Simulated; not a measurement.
# C₂H₂AlFTe: a short trajectory

Aim: follow C₂H₂AlFTe for 30 steps at constant energy (500 K) and see how far bonds stretch and how energy moves between motion and potential.

Method: revPBE/def2-SVP; program: unnamed code, Gaussian basis.

## Step 1: The relaxed structure

The geometry comes from an earlier relaxation with PBE0-D4 in a triple-zeta def2 set; it is a stationary point, not always the lowest conformer. Te takes the def2 core potential; no spin-orbit term is included.

SMILES `C=[C]1[Te][Al]1[F]`, 7 atoms, charge 0, spin multiplicity 1.

Atoms are counted from 1 here; the program's logs count them from 0.

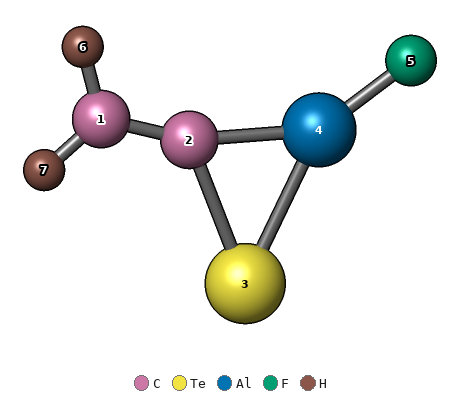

The geometry (carbon pink, tellurium yellow, aluminium blue, fluorine teal, hydrogen brown); atoms are numbered from 1 in the order of the file.

As a file:

```
C     0.9532   -0.3676    1.0243
C     0.0805   -0.1203    0.0645
Te   -0.9548   -1.6567   -1.2276
Al   -1.0538    0.7702   -1.1347
F    -1.6295    2.2096   -1.6602
H     1.3862    0.4612    1.5807
H     1.2797   -1.3644    1.3072
```

## Step 2: The run

in.yaml

```yaml
crystal:
  periodic: [false, false, false]
  atoms:
    - {symbol: C, position_ang: [0.953172, -0.367616, 1.024314]}
    - {symbol: C, position_ang: [0.080451, -0.120268, 0.064539]}
    - {symbol: Te, position_ang: [-0.954847, -1.656663, -1.227560]}
    - {symbol: Al, position_ang: [-1.053816, 0.770243, -1.134703]}
    - {symbol: F, position_ang: [-1.629529, 2.209610, -1.660209]}
    - {symbol: H, position_ang: [1.386192, 0.461189, 1.580698]}
    - {symbol: H, position_ang: [1.279677, -1.364395, 1.307223]}
basis:
  gaussian: {orbitals: def2-SVP}
hamiltonian: {xc: {name: revPBE}}
md: {timestep: 2 fs, n_steps: 30, ensemble: nve, temperature: 500, initial_velocities: maxwell_boltzmann, seed: 340}
```

The run is started by

```sh
dft run in.yaml --threads 4 --pin off --events-out ev --progress --plain --max-ram 10444MiB
```

The program printed:

```text
Functional definition: revPBE
  name "revPBE"
  cite "Zhang & Yang, Phys. Rev. Lett. 80, 890 (1998) doi:10.1103/PhysRevLett.80.890"
  cite "Perdew, Burke & Ernzerhof, Phys. Rev. Lett. 77, 3865 (1996) doi:10.1103/PhysRevLett.77.3865"
  parameter kappa = 1.245
  parameter beta = 0.06672455060314922
  exchange = pbe_x(kappa = kappa, mu = beta*pi^2/3)
  correlation = pbe_c(beta = beta)
1093 factors; their error is unknown
mean field evaluation 1: about -18685.9036 eV, gradient 8.9e1 eV
mean field evaluation 2: about -18503.5950 eV, gradient 1.9e2 eV
mean field evaluation 4: about -18703.3910 eV, gradient 4.2e1 eV
mean field evaluation 8: about -18707.1137 eV, gradient 4.0e-1 eV
mean field evaluation 16: about -18707.0711 eV, gradient 2.7e-3 eV
mean field -18707.07110502 eV, -687.4721830012 hartree, gradient 5.2e-5 eV, S^2 0.000000; 0 other end points of the search recorded, 0 dependent functions left out
the calculation of the forces begins
reference -18707.07115144 eV, -687.4721847071 hartree; 30, 30 occupied and 66, 66 virtual orbitals, 1093 factors
md step     0: t =     0.00 fs  T =   500.0 K  F+E_penalty+E_count = -18707.07110502 eV  E_kin = 0.323150 eV  conserved = -18706.74795502 eV  (29 SCF iters)
these checks for a lower state are left out or cut short: starts, cluster_reference, orbital_swaps, neighbouring_geometries, increment
1093 factors; their error is unknown
mean field -18706.91649443 eV, -687.4665011668 hartree, gradient 1.5e-5 eV, S^2 0.000000; 0 other end points of the search recorded, 0 dependent functions left out
the calculation of the forces begins
reference -18706.91654084 eV, -687.4665028724 hartree; 30, 30 occupied and 66, 66 virtual orbitals, 1093 factors
md step     1: t =     2.00 fs  T =   366.5 K  F+E_penalty+E_count = -18706.91649443 eV  E_kin = 0.236855 eV  conserved = -18706.67963920 eV  (31 SCF iters)
these checks for a lower state are left out or cut short: starts, cluster_reference, orbital_swaps, neighbouring_geometries, increment
1093 factors; their error is unknown
mean field evaluation 32: about -18706.9660 eV, gradient 1.4e-5 eV
mean field -18706.96602944 eV, -687.4683215449 hartree, gradient 1.4e-5 eV, S^2 0.000000; 0 other end points of the search recorded, 0 dependent functions left out
the calculation of the forces begins
reference -18706.96607579 eV, -687.4683232483 hartree; 30, 30 occupied and 66, 66 virtual orbitals, 1093 factors
md step     2: t =     4.00 fs  T =   399.3 K  F+E_penalty+E_count = -18706.96602944 eV  E_kin = 0.258068 eV  conserved = -18706.70796102 eV  (31 SCF iters)
[... from here on, the SCF cycles and remarks between the steps are left out ...]
md step     3: t =     6.00 fs  T =   439.0 K  F+E_penalty+E_count = -18707.00132953 eV  E_kin = 0.283723 eV  conserved = -18706.71760616 eV  (32 SCF iters)
md step     4: t =     8.00 fs  T =   310.0 K  F+E_penalty+E_count = -18706.87371017 eV  E_kin = 0.200383 eV  conserved = -18706.67332751 eV  (33 SCF iters)
md step     5: t =    10.00 fs  T =   485.1 K  F+E_penalty+E_count = -18707.05965160 eV  E_kin = 0.313497 eV  conserved = -18706.74615487 eV  (33 SCF iters)
md step     6: t =    12.00 fs  T =   391.8 K  F+E_penalty+E_count = -18706.94058519 eV  E_kin = 0.253234 eV  conserved = -18706.68735075 eV  (32 SCF iters)
md step     7: t =    14.00 fs  T =   406.0 K  F+E_penalty+E_count = -18706.97885525 eV  E_kin = 0.262401 eV  conserved = -18706.71645436 eV  (31 SCF iters)
md step     8: t =    16.00 fs  T =   426.9 K  F+E_penalty+E_count = -18706.99819409 eV  E_kin = 0.275894 eV  conserved = -18706.72230041 eV  (32 SCF iters)
md step     9: t =    18.00 fs  T =   272.9 K  F+E_penalty+E_count = -18706.85972189 eV  E_kin = 0.176396 eV  conserved = -18706.68332588 eV  (34 SCF iters)
md step    10: t =    20.00 fs  T =   425.7 K  F+E_penalty+E_count = -18707.02511920 eV  E_kin = 0.275113 eV  conserved = -18706.75000646 eV  (32 SCF iters)
md step    11: t =    22.00 fs  T =   329.0 K  F+E_penalty+E_count = -18706.90219877 eV  E_kin = 0.212622 eV  conserved = -18706.68957680 eV  (32 SCF iters)
md step    12: t =    24.00 fs  T =   378.5 K  F+E_penalty+E_count = -18706.97337948 eV  E_kin = 0.244646 eV  conserved = -18706.72873378 eV  (32 SCF iters)
md step    13: t =    26.00 fs  T =   404.4 K  F+E_penalty+E_count = -18706.98896764 eV  E_kin = 0.261351 eV  conserved = -18706.72761623 eV  (33 SCF iters)
md step    14: t =    28.00 fs  T =   257.5 K  F+E_penalty+E_count = -18706.86252046 eV  E_kin = 0.166454 eV  conserved = -18706.69606598 eV  (32 SCF iters)
md step    15: t =    30.00 fs  T =   379.9 K  F+E_penalty+E_count = -18706.99025633 eV  E_kin = 0.245529 eV  conserved = -18706.74472727 eV  (33 SCF iters)
md step    16: t =    32.00 fs  T =   273.1 K  F+E_penalty+E_count = -18706.88201836 eV  E_kin = 0.176531 eV  conserved = -18706.70548778 eV  (32 SCF iters)
md step    17: t =    34.00 fs  T =   278.2 K  F+E_penalty+E_count = -18706.90848395 eV  E_kin = 0.179833 eV  conserved = -18706.72865101 eV  (33 SCF iters)
md step    18: t =    36.00 fs  T =   352.8 K  F+E_penalty+E_count = -18706.96280665 eV  E_kin = 0.228045 eV  conserved = -18706.73476188 eV  (31 SCF iters)
md step    19: t =    38.00 fs  T =   204.9 K  F+E_penalty+E_count = -18706.83934480 eV  E_kin = 0.132410 eV  conserved = -18706.70693507 eV  (33 SCF iters)
md step    20: t =    40.00 fs  T =   318.3 K  F+E_penalty+E_count = -18706.94584118 eV  E_kin = 0.205707 eV  conserved = -18706.74013439 eV  (33 SCF iters)
md step    21: t =    42.00 fs  T =   247.0 K  F+E_penalty+E_count = -18706.88765071 eV  E_kin = 0.159626 eV  conserved = -18706.72802434 eV  (32 SCF iters)
md step    22: t =    44.00 fs  T =   181.5 K  F+E_penalty+E_count = -18706.83926608 eV  E_kin = 0.117310 eV  conserved = -18706.72195603 eV  (33 SCF iters)
md step    23: t =    46.00 fs  T =   285.3 K  F+E_penalty+E_count = -18706.92705055 eV  E_kin = 0.184372 eV  conserved = -18706.74267854 eV  (33 SCF iters)
md step    24: t =    48.00 fs  T =   115.5 K  F+E_penalty+E_count = -18706.77869149 eV  E_kin = 0.074625 eV  conserved = -18706.70406649 eV  (33 SCF iters)
md step    25: t =    50.00 fs  T =   249.7 K  F+E_penalty+E_count = -18706.90097848 eV  E_kin = 0.161349 eV  conserved = -18706.73962937 eV  (33 SCF iters)
md step    26: t =    52.00 fs  T =   228.8 K  F+E_penalty+E_count = -18706.88712260 eV  E_kin = 0.147859 eV  conserved = -18706.73926377 eV  (32 SCF iters)
md step    27: t =    54.00 fs  T =   138.4 K  F+E_penalty+E_count = -18706.80048381 eV  E_kin = 0.089479 eV  conserved = -18706.71100517 eV  (32 SCF iters)
md step    28: t =    56.00 fs  T =   269.4 K  F+E_penalty+E_count = -18706.91834522 eV  E_kin = 0.174120 eV  conserved = -18706.74422526 eV  (31 SCF iters)
md step    29: t =    58.00 fs  T =    98.2 K  F+E_penalty+E_count = -18706.76859205 eV  E_kin = 0.063447 eV  conserved = -18706.70514531 eV  (32 SCF iters)
these checks for a lower state are left out or cut short: starts, cluster_reference, orbital_swaps, neighbouring_geometries, increment
1093 factors; their error is unknown
mean field -18706.87282355 eV, -687.4648962916 hartree, gradient 2.1e-5 eV, S^2 0.000000; 0 other end points of the search recorded, 0 dependent functions left out
the calculation of the forces begins
reference -18706.87287093 eV, -687.4648980329 hartree; 30, 30 occupied and 66, 66 virtual orbitals, 1093 factors
1093 factors; their error is unknown
mean field evaluation 256: about -18703.1922 eV, gradient 3.9e1 eV
mean field -18706.87282355 eV, -687.4648962916 hartree, gradient 2.2e-5 eV, S^2 0.000000; 1 other end points of the search recorded, 0 dependent functions left out
the calculation of the forces begins
reference -18706.87287093 eV, -687.4648980329 hartree; 30, 30 occupied and 66, 66 virtual orbitals, 1093 factors
md step    30: t =    60.00 fs  T =   225.3 K  F+E_penalty+E_count = -18706.87282355 eV  E_kin = 0.145629 eV  conserved = -18706.72719484 eV  (31 SCF iters)
Total energy: -18706.87287093 eV, -687.4648980329 hartree
Atom 0 at     1.020898    -0.122660     1.186057 Å, force     1.289602     2.008303     1.598350 eV/Å
Atom 1 at     0.223519     0.091583     0.168981 Å, force    -0.408009    -0.205142    -0.559842 eV/Å
Atom 2 at    -1.000302    -1.703415    -1.272150 Å, force     0.399315     0.764563     0.390401 eV/Å
Atom 3 at    -0.909728     0.776184    -1.118745 Å, force    -0.791219    -0.210996    -0.660403 eV/Å
Atom 4 at    -1.670284     2.194481    -1.578238 Å, force     0.047614     0.171915    -0.083259 eV/Å
Atom 5 at     1.510562     0.759115     1.793770 Å, force    -0.856701    -1.038523    -1.109408 eV/Å
Atom 6 at     1.308843    -1.061162     1.594792 Å, force     0.319397    -1.490120     0.424160 eV/Å
Dipole moment:     0.283335     0.050838     0.223235 e Å
```

Run time: 28 s. Hardware: 4 threads of Arm Neoverse V2, shared host.

## Step 3: Frames and traces

One row in 2; energies are counted from the first frame:

| time (fs) | T (K) | potential (meV) | conserved (meV) | C2–Te3 (Å) |
| --- | --- | --- | --- | --- |
| 0.0 | 500 | 0.0 | 0.00 | 2.259 |
| 4.0 | 399 | 105.1 | 39.99 | 2.275 |
| 8.0 | 310 | 197.4 | 74.63 | 2.303 |
| 12.0 | 392 | 130.5 | 60.60 | 2.347 |
| 16.0 | 427 | 72.9 | 25.65 | 2.396 |
| 20.0 | 426 | 46.0 | -2.05 | 2.433 |
| 24.0 | 379 | 97.7 | 19.22 | 2.458 |
| 28.0 | 258 | 208.6 | 51.89 | 2.483 |
| 32.0 | 273 | 189.1 | 42.47 | 2.515 |
| 36.0 | 353 | 108.3 | 13.19 | 2.552 |
| 40.0 | 318 | 125.3 | 7.82 | 2.580 |
| 44.0 | 182 | 231.8 | 26.00 | 2.594 |
| 48.0 | 115 | 292.4 | 43.89 | 2.598 |
| 52.0 | 229 | 184.0 | 8.69 | 2.604 |
| 56.0 | 269 | 152.8 | 3.73 | 2.609 |
| 60.0 | 225 | 198.3 | 20.76 | 2.607 |

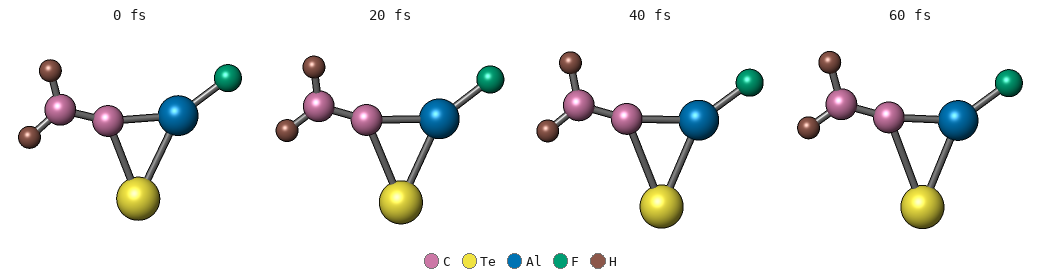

Four frames; sticks are those of the first frame.

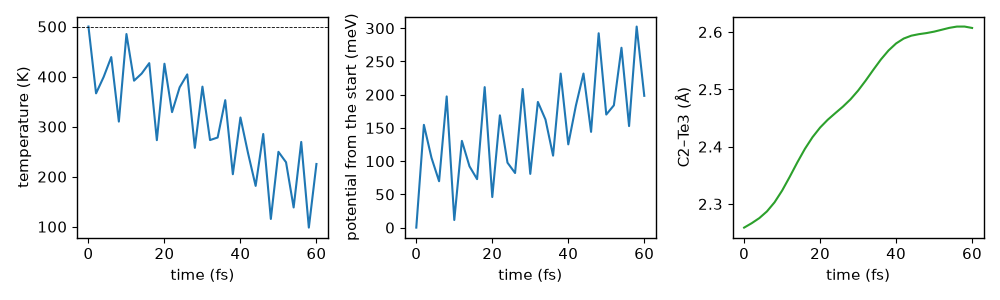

Temperature (the set value dashed), potential energy and the bond that swings most.

Positions (Å) and forces (eV/Å) at 60.0 fs:

```xyz
7

C     1.021   -0.123    1.186    1.290    2.008    1.598
C     0.224    0.092    0.169   -0.408   -0.205   -0.560
Te   -1.000   -1.703   -1.272    0.399    0.765    0.390
Al   -0.910    0.776   -1.119   -0.791   -0.211   -0.660
F    -1.670    2.194   -1.578    0.048    0.172   -0.083
H     1.511    0.759    1.794   -0.857   -1.039   -1.109
H     1.309   -1.061    1.595    0.319   -1.490    0.424
```

## Step 4: Outcome

```
                              quantity                         value
                                length            30 steps of 2.0 fs
     temperature, first and last frame                    500, 225 K
              temperature, second half  mean 240 K, from 98 to 380 K
                swing of the potential                       303 meV
largest change of the conserved energy                     74.63 meV
                       range of C2–Te3              2.259 to 2.609 Å
```

The temperature starts at 500 K and ranges from 98 to 500 K; in so small a system it swings widely. The conserved energy moves by 74.63 meV, 24.7 % of the potential's swing: the step is long for the fastest motion. C2–Te3 swings most, by 0.35 Å; no bond breaks. A run of 60 fs gives no averages.
